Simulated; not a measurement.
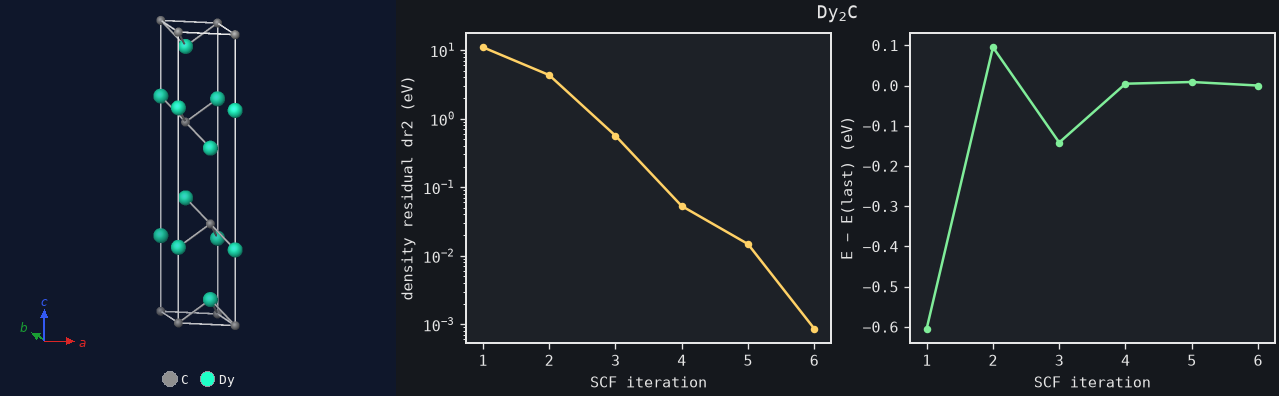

Beside the plot: the structure in its conventional cell.

The plot shows the SCF iterations of a calculation: density residual dr2, Harris–Foulkes energy less its last value. dr2 is the charge part; the magnetisation has a residual of its own.

Dy$_{2}$C (3 atoms in the cell), run with an electronic-structure code.

```
crystal:
  lattice:
    - [1.791872951929, 1.034538331167, 6.119268683997]
    - [-1.791872951929, 1.034538331167, 6.119268683997]
    - [0.0, -2.069076662283, 6.119268684006]
  atoms:
    - { symbol: C, position: [0.0, 0.0, 0.0] }
    - { symbol: Dy, position: [0.2602256864, 0.2602256864, 0.2602256864], spin: 5.0 }
    - { symbol: Dy, position: [0.7397743136, 0.7397743136, 0.7397743136], spin: 5.0 }
basis:
  ecutwfc: 420
  ecutrho_ratio: 4
kpoints:
  mp_grid: { grid: [10, 10, 10] }
hamiltonian:
  xc: pbe
  hubbard: { sites: [{ species: Dy, l: f, u_eff: 6.0 }] }
scf:
  occupations: { method: fermi_dirac, width: 0.3 }
output:
  forces: true
  stress: true
magnetization:
  spin_polarized: true
```

Launched with:
```bash
dft run input.yaml --threads 2 --pin off --max-ram 2662MiB --backend cpu --events-out ev --progress --plain --runs-dir out
```

### Did the calculation converge?

It did not finish: the time limit cut it off after 6 iterations. The residual is still falling at the last step (down to 9 × 10⁻⁴). From the first spectrum the program read the system as a metal and chose the Kerker preconditioner.

### What is the residual at the start and at the end?

It starts near 10 and ends near 9 × 10⁻⁴ eV.

Time and hardware: the run behind this (3 atoms in its input) was stopped at its time limit after 56 s of wall time on 2 threads of Arm Neoverse V2, with a peak memory of 0.72 GiB. The host was shared with other jobs. The program was a development build.
